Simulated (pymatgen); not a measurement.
# Mg₃Si₂H₄O₉ seen with X-rays and with neutrons

Mg₃Si₂H₄O₉, trigonal, space group P31m (No. 157), a = 5.325 Å and c = 7.259 Å. Both patterns were computed from this one structure by kinematic theory, for Cu Kα radiation (1.5418 Å) and neutrons of 1.225 Å (nuclear scattering alone). The axis Q = 4π sin θ/λ doesn’t depend on the wavelength, so lines of the same planes stand at the same place.

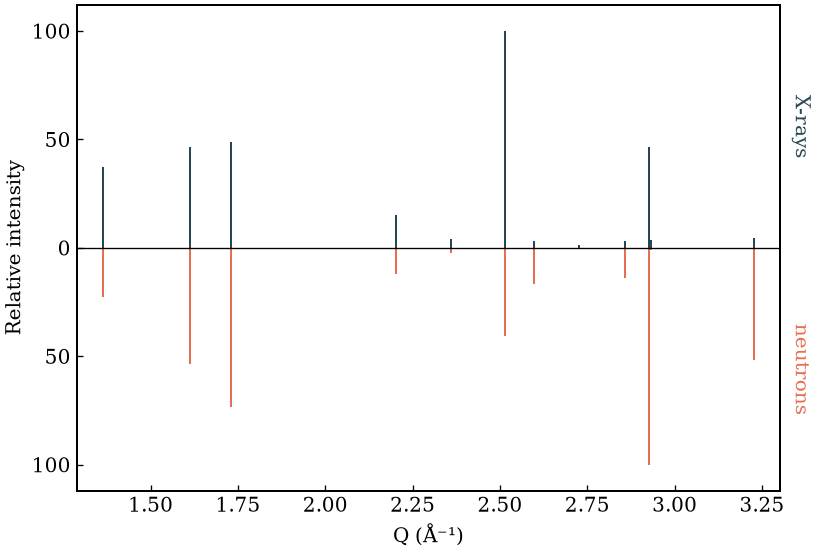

In the range that both cover, (21̄1) (d = 2.500 Å) is the strongest line with X-rays and (21̄2) (d = 2.147 Å) with neutrons. (21̄2) goes from 47 % with X-rays to 100 % with neutrons. (21̄1) goes from 100 % with X-rays to 41 % with neutrons. X-rays scatter from electrons, so Si with 14 of them outweighs H with 1, and the atoms' scattering falls off towards high Q. Neutrons scatter from nuclei, without such a fall-off, and with scattering lengths that have nothing to do with the number of electrons: 4.1 fm for Si, 5.4 fm for Mg, 5.8 fm for O and −3.7 fm for H. The negative sign of H means a phase opposite to that of the other nuclei. The X-ray pattern was computed with the atoms at rest, the neutron pattern with B factors of 0.4 to 0.7 Å². Both patterns are scaled to their strongest line in the range shown; lines under about 1 % are missing.

Measured cost of the runs behind these results (pymatgen, Mg3Si2H4O9), all on 1 thread of Arm Neoverse V1, shared host:

| run | wall time |
| --- | --- |
| X-ray powder pattern | 1.5 s |
| neutron powder pattern | 1.5 s |
